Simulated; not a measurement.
**NiH2O2: parallel and opposed starts**

Aim: find out whether NiH2O2 carries moments, and which collinear order costs least.

Program: an electronic-structure code. Level of theory: PBEsol with U = 6 eV on Ni d; plane-wave spin-polarised DFT, collinear, default PAW files, self-consistent single point. Results are calculated unless marked as measured.

**1. The structure**

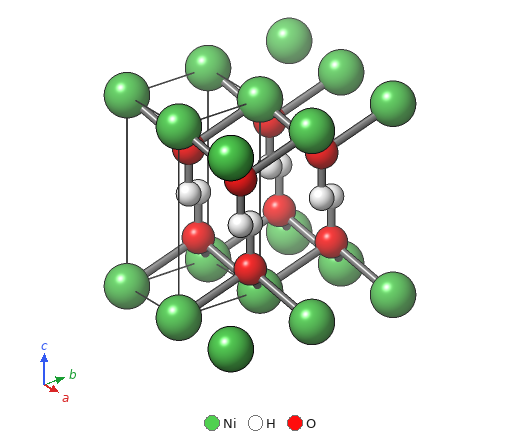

The cell as given, slightly off an axis (nickel green, hydrogen white, oxygen red). 2×2×1 cells are drawn. Bonds to atoms that aren't drawn are left out. Some periodic images of atoms are drawn too.

**2. Run 1 (ferro +)**

The first start has every moment pointing the same way.

Contents of input.yaml:

```yaml
crystal:
  lattice:
    - [3.1268, 0.0, 0.0]
    - [-1.5634, 2.7078882326, 0.0]
    - [0.0, 0.0, 4.606]
  atoms:
    - { symbol: Ni, position: [0.0, 0.0, 0.0], spin: 2.0 }
    - { symbol: H, position: [0.3333333333, 0.6666666667, 0.4537] }
    - { symbol: H, position: [0.6666666667, 0.3333333333, 0.5463] }
    - { symbol: O, position: [0.3333333333, 0.6666666667, 0.2153] }
    - { symbol: O, position: [0.6666666667, 0.3333333333, 0.7847] }
magnetization:
  spin_polarized: true
kpoints:
  mp_grid: { grid: [8, 8, 6] }
hamiltonian:
  xc: pbesol
  hubbard:
    sites: [{ species: Ni, l: d, u_eff: 6.0 }]
    projectors: ortho-atomic
scf:
  occupations: { method: fermi_dirac, width: 0.1 }
checkpoint:
  write: ground.run
  compress: false
  write_wavefunctions: false
  write_every: 100000
output:
  write_density: true
  write_potential: true
  elf: true
  volumetric_format: npy
```

Command:

```console
$ dft run input.yaml --threads 8 --pin off --max-ram 15360MiB --backend cpu --events-out ev --progress --plain --runs-dir out
```

Numbers of over 12 decimals in the logs are rounded to 6 here.

The program printed:

```text
Engine: dft, aarch64-unknown-linux-gnu
Pseudopotentials: kind: paw
Pseudopotential: Ni, paw, valence charge 18, recommended cutoff 420 eV (normal), Ni.paw
Pseudopotential: H, paw, valence charge 1, recommended cutoff 420 eV (normal), H.paw
Pseudopotential: O, paw, valence charge 6, recommended cutoff 420 eV (normal), O.paw
Functional definition: PBEsol
  exchange = pbesol_x
  correlation = pbesol_c
Crystal: 5 atoms, lattice volume = 38.999 Å³
Basis set: ecut = 420 eV, 759 PW (Γ)
Bands: 22, of which v1, the nominal top of the filled ones, is band 16 counted from 1 (15 counted from 0)
Symmetry: 12 space group operations
Space group: P-3m1 (ITA 164), of the structure as read, at distance tolerance 3.4e-5 Å
Magnetic group: BNS 164.85 (UNI 1315), of the structure as read, at distance tolerance 3.4e-5 Å
k-points: 50 of 384
Non-local potential: Ni, projectors of the file, l = 0: 3, l = 1: 2, l = 2: 3, l = 3: 1
Non-local potential: H, projectors of the file, l = 0: 2, l = 1: 1
Non-local potential: O, projectors of the file, l = 0: 2, l = 1: 2, l = 2: 1
PAW form: soft (Blöchl's): semilocal exchange-correlation on the pseudo side does not see the compensation charge
PAW frozen core: Ni, regenerated for the run's functional, and the local potential with it (the file was generated under x = pbe(κ = 0.804, μ = 0.219515), c = pbe(β = 0.066725))
PAW frozen core: O, regenerated for the run's functional, and the local potential with it (the file was generated under x = pbe(κ = 0.804, μ = 0.219515), c = pbe(β = 0.066725))
PAW one-centre angular grid: Ni, 590 points (default); XC on 64 Gauss nodes
PAW one-centre angular grid: H, 110 points (default); XC on 64 Gauss nodes
PAW one-centre angular grid: O, 110 points (default); XC on 64 Gauss nodes
Initial density: superposition of atomic densities (chi_scale 0.1, normalization cell, long waves kept (reshape's long-wave potential 0.14 eV rms))
Starting moments: Σ|m| = 2 μB on 1 of 5 sites
Initial wavefunctions: pseudopotential atomic-orbital guess
Functional: x = pbesol(κ = 0.804, μ = 0.123457), c = pbesol(β = 0.046)
SCF iter   1: F=—  HF=-6963.997867 eV  |F-HF|=—  |Δ(HF+E_count)|=         —  Δρ=3.55e-1 (↑9.81e-2 ↓3.55e-1)  dr2=6.40e1  dr2_m=6.69e0  M=0.251 μB ∫|m|=0.268 μB  β_m=0.30  ethr=3.10e-3  ⟨swp⟩=4.9  Hψ=8990  notcnv=0
preconditioner: auto → none  [metal: Δε(μ)=0.011 eV  Ē_g=16.203 eV  σ=0.100 eV  W_gap=0.03  n_scr=8 (ndim 8)  ℏωp=29.1 eV  f_vac=0.003  D(μ)=1.98/eV (n_scr^D=22)  sad-step TF]
SCF iter   2: F=—  HF=-6954.688785 eV  |F-HF|=—  |Δ(HF+E_count)|=    9.31e0  Δρ=5.69e-2 (↑5.00e-2 ↓5.69e-2)  dr2=4.19e0  dr2_m=3.71e-1  M=1.828 μB ∫|m|=1.832 μB  β_m=0.30  ethr=3.10e-3  ⟨swp⟩=3.5  Hψ=6269  notcnv=0  defer=100
SCF iter   3: F=—  HF=-6953.937741 eV  |F-HF|=—  |Δ(HF+E_count)|=   7.51e-1  Δρ=5.68e-2 (↑3.09e-2 ↓5.68e-2)  dr2=5.17e-1  dr2_m=3.92e-1  M=1.994 μB ∫|m|=2.001 μB  β_m=1.00  ethr=3.10e-3  ⟨swp⟩=2.5  Hψ=4434  notcnv=0  defer=100
SCF iter   4: F=—  HF=-6954.297553 eV  |F-HF|=—  |Δ(HF+E_count)|=   3.60e-1  Δρ=2.54e-2 (↑1.68e-2 ↓2.54e-2)  dr2=1.35e-1  dr2_m=2.90e-2  M=2.000 μB ∫|m|=2.028 μB  β_m=1.00  ethr=1.62e-3  ⟨swp⟩=2.3  Hψ=4486  notcnv=0  defer=93
SCF iter   5: F=—  HF=-6954.836433 eV  |F-HF|=—  |Δ(HF+E_count)|=   5.39e-1  Δρ=1.06e-2 (↑5.39e-3 ↓1.06e-2)  dr2=3.09e-2  dr2_m=1.01e-2  M=2.000 μB ∫|m|=2.029 μB  β_m=0.30  ethr=4.21e-4  ⟨swp⟩=2.1  Hψ=4693  notcnv=0  defer=93
Mixer restart at iter 5: flushing history
spin-set hold released at iteration 5 (site moments contracting): the magnetisation degrees of freedom join the quasi-Newton model from the next iteration; the mixer history was flushed
SCF iter   6: F=—  HF=-6955.141150 eV  |F-HF|=—  |Δ(HF+E_count)|=   3.05e-1  Δρ=1.21e-2 (↑4.43e-3 ↓1.21e-2)  dr2=3.40e-2  dr2_m=1.59e-2  M=2.000 μB ∫|m|=2.029 μB  β_m=0.58  ethr=9.65e-5  ⟨swp⟩=2.5  Hψ=3306  notcnv=0  defer=91
SCF iter   7: F=—  HF=-6955.564311 eV  |F-HF|=—  |Δ(HF+E_count)|=   4.23e-1  Δρ=1.15e-2 (↑1.15e-2 ↓1.04e-2)  dr2=1.26e-1  dr2_m=2.12e-4  M=2.000 μB ∫|m|=2.022 μB  β_m=0.49  ethr=9.65e-5  ⟨swp⟩=2.7  Hψ=5050  notcnv=0  defer=88
SCF iter   8: F=—  HF=-6955.528162 eV  |F-HF|=—  |Δ(HF+E_count)|=   3.61e-2  Δρ=4.66e-3 (↑1.97e-3 ↓4.66e-3)  dr2=2.50e-3  dr2_m=3.82e-3  M=2.000 μB ∫|m|=2.024 μB  β_m=0.57  ethr=9.65e-5  ⟨swp⟩=2.0  Hψ=4855  notcnv=0  defer=89
SCF iter   9: F=—  HF=-6955.529476 eV  |F-HF|=—  |Δ(HF+E_count)|=   1.31e-3  Δρ=1.69e-3 (↑1.23e-3 ↓1.69e-3)  dr2=9.59e-4  dr2_m=5.22e-4  M=2.000 μB ∫|m|=2.022 μB  β_m=0.53  ethr=7.80e-6  ⟨swp⟩=1.8  Hψ=3207  notcnv=0  defer=89
SCF iter  10: F=—  HF=-6955.529400 eV  |F-HF|=—  |Δ(HF+E_count)|=   7.59e-5  Δρ=8.99e-4 (↑1.64e-4 ↓8.99e-4)  dr2=1.74e-4  dr2_m=9.81e-5  M=2.000 μB ∫|m|=2.021 μB  β_m=0.58  ethr=3.00e-6  ⟨swp⟩=2.0  Hψ=3045  notcnv=0  defer=89
SCF iter  11: F=—  HF=-6955.529417 eV  |F-HF|=—  |Δ(HF+E_count)|=   1.68e-5  Δρ=1.39e-4 (↑1.18e-4 ↓1.39e-4)  dr2=1.65e-6  dr2_m=5.13e-6  M=2.000 μB ∫|m|=2.020 μB  β_m=0.79  ethr=5.43e-7  ⟨swp⟩=2.1  Hψ=3033  notcnv=0  defer=89
SCF iter  12: F=—  HF=-6955.529423 eV  |F-HF|=—  |Δ(HF+E_count)|=   5.27e-6  Δρ=5.08e-5 (↑1.78e-5 ↓5.08e-5)  dr2=1.01e-6  dr2_m=2.85e-7  M=2.000 μB ∫|m|=2.020 μB  β_m=0.81  ethr=5.15e-9  ⟨swp⟩=2.0  Hψ=3455  notcnv=0  defer=89
SCF iter  13: F=—  HF=-6955.529423 eV  |F-HF|=—  |Δ(HF+E_count)|=   3.93e-7  Δρ=2.74e-5 (↑1.27e-5 ↓2.74e-5)  dr2=1.99e-7  dr2_m=7.27e-8  M=2.000 μB ∫|m|=2.020 μB  β_m=0.90  ethr=3.16e-9  ⟨swp⟩=2.0  Hψ=3178  notcnv=0  defer=89
iter 14 met the thresholds in force, and the SCF goes on: an eigenvalue changes by 0.57 meV, over its tolerance of 0.50 meV (output.eigenvalues, Limitations)
SCF iter  14: F=-6955.529423 eV  HF=-6955.529423 eV  |F-HF|=2.58e-8  |Δ(HF+E_count)|=   2.61e-7  Δρ=1.27e-5 (↑4.84e-6 ↓1.27e-5)  dr2=1.48e-8  dr2_m=1.85e-8  M=2.000 μB ∫|m|=2.020 μB  β_m=0.95  ethr=3.13e-10  ⟨swp⟩=8.2  Hψ=9064  notcnv=0
SCF iter  15: F=-6955.529423 eV  HF=-6955.529423 eV  |F-HF|=2.48e-9  |Δ(HF+E_count)|=   9.19e-8  Δρ=2.58e-6 (↑1.95e-6 ↓2.58e-6)  dr2=3.09e-9  dr2_m=9.05e-10  M=2.000 μB ∫|m|=2.020 μB  ethr=4.63e-11  ⟨swp⟩=1.0  Hψ=6320  notcnv=0
SCF 1 converged in 15 iterations: F = -6955.529423 eV  dr2 = 3.09e-9
  greatest PAW one-centre occupation: 1.002 electrons in one spin orbital (limit 2), on the Ni atom at site 0 (counted from 0), in its partial waves of l = 1
Symmetry: 6 space group operations
k-points: 68 of 384
Initial density: read from a saved state, or passed on in memory by an earlier SCF of this step, an earlier step, the calling program or the single point that the run made first
Starting moments: Σ|m| = 2 μB on 1 of 5 sites; this step starts from the density that it was given
Initial wavefunctions: those read from a saved state, or passed on in memory by an earlier step or the calling program
iter 1 solved again at ethr=9.67e-12 eV; its pass at ethr=3.13e-6 eV (dr2=3.09e-9 eV) is discarded
SCF iter   1: F=—  HF=-6955.529423 eV  |F-HF|=—  |Δ(HF+E_count)|=         —  Δρ=2.58e-6 (↑1.96e-6 ↓2.58e-6)  dr2=3.09e-9  dr2_m=9.07e-10  M=2.000 μB ∫|m|=2.020 μB  ethr=9.67e-12  ⟨swp⟩=1.0  Hψ=15427  notcnv=0
preconditioner: auto → none  [insulator: Δε(μ)=2.230 eV  Ē_g=14.718 eV  σ=0.100 eV  W_gap=1.00  n_scr=8 (ndim 8)  ℏωp=29.1 eV  f_vac=0.041  D(μ)=0.00/eV (n_scr^D=0)  ε∞_Penn≈4.9]
an SCF along what the orbitals of the run's state read of its open shells (or to have them read: on a GPU, or by another smearing), with 6 of the crystal's symmetry operations given up (68 k-points in place of 50), reached no lower state that the run goes on to. This is no proof of a minimum
SCF converged after 15 iterations
an eigenvalue changed by more than its tolerance at an iteration that met the thresholds in force, so the SCF went on 1 time: the last check found none over its tolerance
Magnetization: 2.0000 μB (17.0000 up, 15.0000 down)
Absolute magnetization: 2.0182 μB (∫|ρ↑−ρ↓|, with the PAW one-centre terms)
Spin contamination: 0.0020 ħ² per cell (⟨S²⟩ above its minimum at these occupations)
Per-site moments (μB) at R_I (Å): [(1.699656, 0.849627), (0.00148763, 0.452954), (0.00148763, 0.452954), (0.062016, 0.452954), (0.062016, 0.452954)]
Free energy (F): -6955.529423 eV
Harris-Foulkes:  -6955.529423 eV  (|F-HF|=2.48e-9)
Internal energy: -6955.529423 eV  (E = F + TS)
E sigma→0 (E₀):  -6955.529423 eV
Entropy (-TS):   -0.000001 eV (-0.000 meV/atom)
Fermi energy:    7.832069 eV
--- Per-component energies (eV) ---
  E_band       = -523.211201
  E_kinetic    = 645.839213
  E_local      = -5788.514079  (includes V_loc(G=0)·N_el)
  E_nonlocal   = 741.287711
  E_hartree    = 2404.515357
  E_xc         = -242.955398
  E_vxc        = -312.880386  (∫ρ·V_xc dr)
  E_hubbard    = 0.862917  (on-site DFT+U / exact-exchange correction)
  E_vhub       = -23.118771  (the Hubbard potential's part of the band-sum identity)
  E_paw        = -1900.819190  (= ΣΔE_a)
  E_vpaw       = -594.854849  (= ΣTr[D̂ρ^β])
  E_aug_tail   = 0.003297  (compensation charges beyond the density's cutoff)
  E_ewald      = -2816.017115
  E_core_change = 0.267865  (= ΣΔE_core)
  E_smearing   = -0.000001  (= −TS)
  E_closure    = 0.000000  (closes the sum)
  Σ components = -6955.529423   (vs F -6955.529423, Δ=0.00e0)
--- Band table (eV; the first three rows and the last of 100) ---
  k-point 0 ↑: bands = [... 12 lower, 2.7989, 5.1398, 5.1398, 6.3758, 6.3758, 8.7734, 12.8851, 16.7092, ... 2 higher]
  k-point 1 ↑: bands = [... 12 lower, 2.9534, 5.0991, 5.0991, 6.4198, 6.4198, 9.2757, 13.0848, 16.3540, ... 2 higher]
  k-point 2 ↑: bands = [... 12 lower, 2.9720, 5.0245, 5.0245, 6.5008, 6.5008, 10.3884, 13.3582, 15.8346, ... 2 higher]
  k-point 49 ↓: bands = [... 12 lower, 3.6142, 4.4100, 4.5619, 10.4665, 10.5361, 13.3027, 13.6146, 15.6397, ... 2 higher]
Occupation matrices written to <dir>
```

The job ended after 2.2 s (8 threads of Arm Neoverse V1, shared host; peak memory 0.51 GiB).

In the SCF lines HF is the Harris–Foulkes energy and dr2 the Hartree energy of the density residual, in eV; the loop may stop once dr2 is under the threshold and the program's other checks hold. Hψ counts applications of the Hamiltonian.

Site moment by atom:

```tsv
atom	site moment (μB)
Ni1	1.70
H2	0.00
H3	0.00
O4	0.06
O5	0.06
```

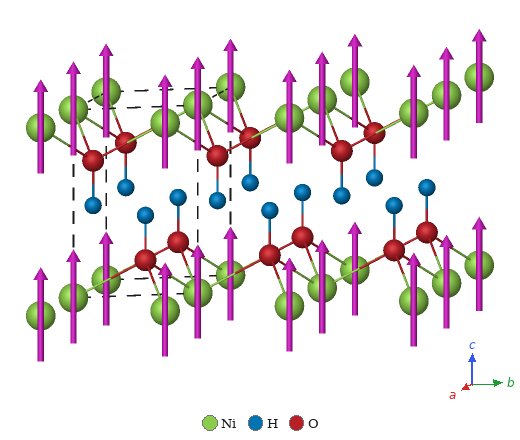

Site moment as arrows, the longest 1.70 μB. Up and down stand for the sign. Arrows give size and sign along the axis of quantisation, drawn up and down the page. Bonds to atoms that aren't drawn are left out. 2×3×1 cells are drawn. Some periodic images of atoms are drawn too.

The run ends ferromagnetic, with moments up to 1.70 μB.

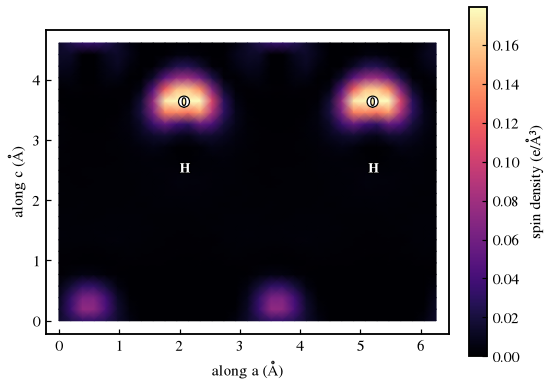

Spin density in the ac plane at fractional y = 0.333, with atoms of H and O within 0.2 Å of it.

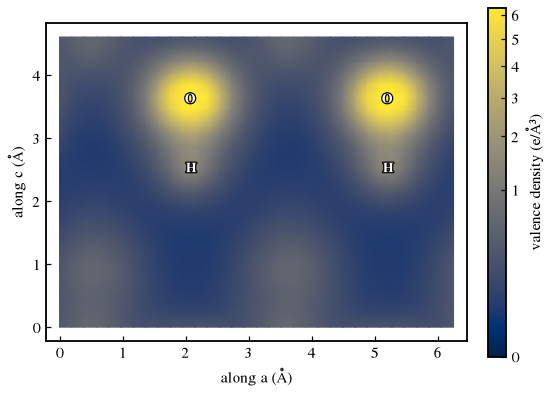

Valence density in the ac plane at fractional y = 0.333, with atoms of H and O within 0.2 Å of it. It is the smooth field of the valence electrons, not physical close to the nuclei. The colour scale is stretched toward low values.

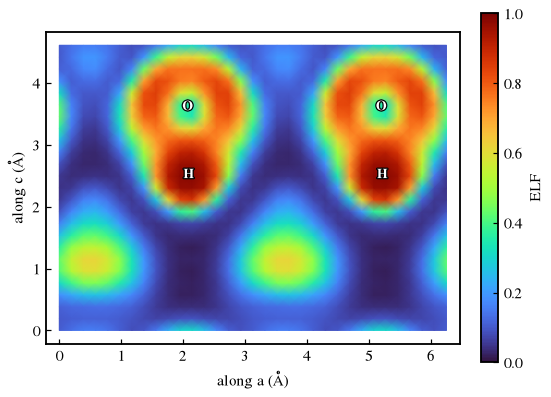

ELF in the ac plane at fractional y = 0.333, with atoms of H and O within 0.2 Å of it. It is the smooth field of the valence electrons, not physical close to the nuclei.

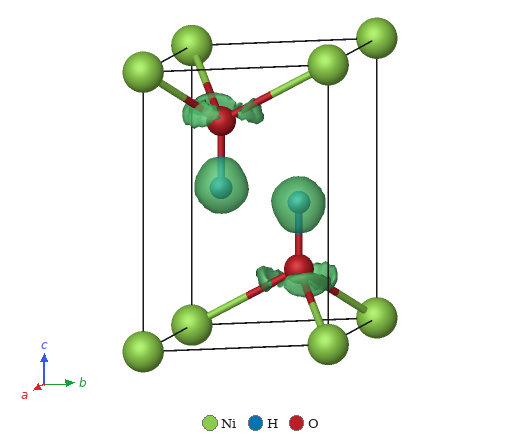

Surface of ELF = 0.85. Bonds to atoms that aren't drawn are left out.

**3. Start 2: antiferro q=(0,1/2,1/2) +−**

Wavevectors q are in fractions of the reciprocal vectors of the first cell as typed.

Opposed moments come next.

To compare like with like, the orbital state of the lowest run so far is carried over.

This order needs a doubled cell of 10 atoms.

Contents of input.yaml:

```yaml
crystal:
  lattice:
    - [3.1268, 0.0, 0.0]
    - [-3.1268, 5.4157764652, 0.0]
    - [-1.5634, 2.7078882326, 4.606]
  atoms:
    - { symbol: Ni, position: [0.0, 0.0, 0.0], spin: 2.0 }
    - { symbol: Ni, position: [0.0, 0.5, 0.0], spin: -2.0 }
    - { symbol: H, position: [0.3333333333, 0.1064833333, 0.4537] }
    - { symbol: H, position: [0.3333333333, 0.6064833333, 0.4537] }
    - { symbol: H, position: [0.6666666667, 0.8935166666, 0.5463] }
    - { symbol: H, position: [0.6666666667, 0.3935166666, 0.5463] }
    - { symbol: O, position: [0.3333333333, 0.2256833334, 0.2153] }
    - { symbol: O, position: [0.3333333333, 0.7256833333, 0.2153] }
    - { symbol: O, position: [0.6666666667, 0.7743166666, 0.7847] }
    - { symbol: O, position: [0.6666666667, 0.2743166666, 0.7847] }
magnetization:
  spin_polarized: true
kpoints:
  mp_grid: { grid: [10, 5, 10] }
hamiltonian:
  xc: pbesol
  hubbard:
    occupation_matrices:
      a0_more:
        matrix:
          - [0.9969, 0.0, 0.0, 0.0, 0.0]
          - [0.0, 0.9977, 0.0, 0.0, -0.0007]
          - [0.0, 0.0, 0.9977, -0.0007, 0.0]
          - [0.0, 0.0, -0.0007, 0.9966, 0.0]
          - [0.0, -0.0007, 0.0, 0.0, 0.9966]
      a0_less:
        matrix:
          - [0.9946, 0.0, 0.0, 0.0, 0.0]
          - [0.0, 0.4649, 0.0, 0.0, -0.4062]
          - [0.0, 0.0, 0.4649, -0.4062, 0.0]
          - [0.0, 0.0, -0.4062, 0.6853, 0.0]
          - [0.0, -0.4062, 0.0, 0.0, 0.6853]
    sites:
      - { site: 0, l: d, u_eff: 6.0, starting_ns: [{ spin: up, occupation_matrix: a0_more }, { spin: down, occupation_matrix: a0_less }] }
      - { site: 1, l: d, u_eff: 6.0, starting_ns: [{ spin: up, occupation_matrix: a0_less }, { spin: down, occupation_matrix: a0_more }] }
    projectors: ortho-atomic
scf:
  occupations: { method: fermi_dirac, width: 0.1 }
  lower_state_search: "off"
checkpoint:
  write: ground.run
  compress: false
  write_wavefunctions: false
  write_every: 100000
```

The program printed:

```text
[...]
Crystal: 10 atoms, lattice volume = 77.998 Å³
Basis set: ecut = 420 eV, 1531 PW (Γ)
Bands: 44, of which v1, the nominal top of the filled ones, is band 32 counted from 1 (31 counted from 0)
Symmetry: 4 space group operations
[...]
k-points: 141 of 500
[...]
Starting moments: Σ|m| = 4 μB on 2 of 10 sites
Starting magnetic order: antiferromagnet; a translation exchanges its spin sublattices: spin-degenerate at every k-point
[...]
the translation (0, 0.5, 0) carries every atom to within crystal.symmetry.tolerance of an atom of its element with the starting moment reversed, but both spin channels are solved: the dense FFT box has an odd point count along it
SCF iter   1: F=—  HF=-13925.097414 eV  |F-HF|=—  |Δ(HF+E_count)|=         —  Δρ=2.33e-1 (↑2.33e-1 ↓2.33e-1)  dr2=1.07e2  dr2_m=9.62e0  M=0.000 μB ∫|m|=1.208 μB  β_m=0.30  ethr=3.10e-3  ⟨swp⟩=5.0  Hψ=44039  notcnv=0  defer=47
[...]
spin=Collinear: Kerker preconditioning applied to the charge; magnetization (m = ρ↑ − ρ↓) channel mixes plain (no charge-response kernel on spin).
SCF iter   2: F=—  HF=-13912.527861 eV  |F-HF|=—  |Δ(HF+E_count)|=    1.26e1  Δρ=6.73e-2 (↑6.73e-2 ↓6.73e-2)  dr2=6.55e0  dr2_m=1.32e0  M=-0.000 μB ∫|m|=3.707 μB  β_m=1.00  ethr=3.10e-3  ⟨swp⟩=3.9  Hψ=34278  notcnv=0  defer=856
[...]
spin=Collinear: Resta preconditioning applied to the charge; magnetization (m = ρ↑ − ρ↓) channel mixes plain (no charge-response kernel on spin).
SCF iter   3: F=—  HF=-13910.800460 eV  |F-HF|=—  |Δ(HF+E_count)|=    1.73e0  Δρ=3.19e-2 (↑3.19e-2 ↓3.19e-2)  dr2=3.08e0  dr2_m=2.28e-3  M=-0.000 μB ∫|m|=3.728 μB  β_m=0.30  ethr=3.10e-3  ⟨swp⟩=2.8  Hψ=26849  notcnv=0  defer=806
[...]
SCF iter  16: F=-13911.064216 eV  HF=-13911.064216 eV  |F-HF|=6.05e-9  |Δ(HF+E_count)|=   3.79e-7  Δρ=4.61e-6 (↑3.22e-6 ↓4.61e-6)  dr2=2.25e-8  dr2_m=2.57e-9  M=-0.000 μB ∫|m|=3.853 μB  ethr=4.48e-11  ⟨swp⟩=1.0  Hψ=34052  notcnv=0
SCF 1 converged in 16 iterations: F = -13911.064216 eV  dr2 = 2.25e-8
[...]
SCF converged after 16 iterations
[...]
Magnetization: -0.0000 μB (32.0000 up, 32.0000 down)
Absolute magnetization: 3.8560 μB (∫|ρ↑−ρ↓|, with the PAW one-centre terms)
[...]
Per-site moments (μB) at R_I (Å): [(1.696452, 0.849627), (-1.696449, 0.849627), (-0.000414436, 0.452954), (0.000414385, 0.452954), (-0.000414436, 0.452954), (0.000414385, 0.452954), (-0.021947, 0.452954), (0.021947, 0.452954), (-0.021947, 0.452954), (0.021947, 0.452954)]
Free energy (F): -13911.064216 eV
[...]
Internal energy: -13911.064216 eV  (E = F + TS)
E sigma→0 (E₀):  -13911.064216 eV
Entropy (-TS):   -0.000001 eV (-0.000 meV/atom)
Fermi energy:    7.855763 eV
[...]
--- Specified on-site occupations, and those of the state reported ---
  electrons in the specified blocks: 16.5610 specified, 16.5651 found
  site 1 (l=d) ↑: largest change of an orbital's occupation 0.0039; electrons 3.2950 specified, 3.2970 found; spectral distance 0.0020
  site 0 (l=d) ↓: largest change of an orbital's occupation 0.0039; electrons 3.2950 specified, 3.2970 found; spectral distance 0.0020
[...]
Occupation matrices written to <dir>
```

Run time: 13 s. Hardware: 8 threads; peak memory 1.1 GiB; 98 s of CPU time.

Site moment by atom:

```tsv
atom	site moment (μB)
Ni1	1.70
Ni2	-1.70
H3	0.00
H4	0.00
H5	0.00
H6	0.00
O7	-0.02
O8	0.02
O9	-0.02
O10	0.02
```

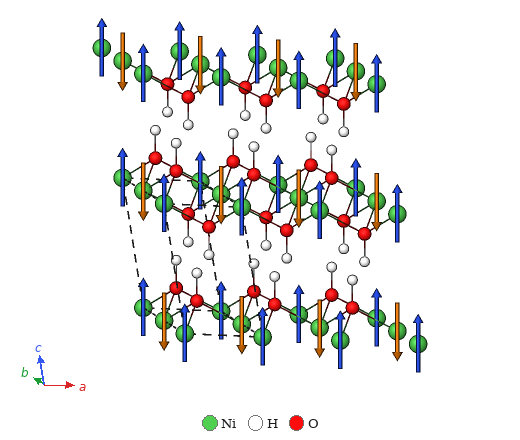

Site moment as arrows, the longest 1.70 μB. Up and down stand for the sign. Arrows give size and sign along the axis of quantisation, drawn up and down the page. The two directions have two colours. Bonds to atoms that aren't drawn are left out. 3×1×2 cells are drawn. Some periodic images of atoms are drawn too.

The run ends antiferromagnetic, with moments up to 1.70 μB, 0.537 meV an atom below the first run in free energy.

[end of part 1 of 2]

[Logs and program files are shortened in this print: banners, set-up blocks, solver, clock and traceback lines can be left out without a mark of their own.]

[Logs are printed without paths, hosts, clocks, repeated set-up lines and the standing remarks that a program may print on its own settings, such as how far it seeks lower states.]

[Hosts, paths, dates, database ids (printed as entryN), source tags and the programs' standing remarks are cut or masked in the printed files.]

[Where a cell is said to come from a database of computed structures, the database is the Materials Project.]
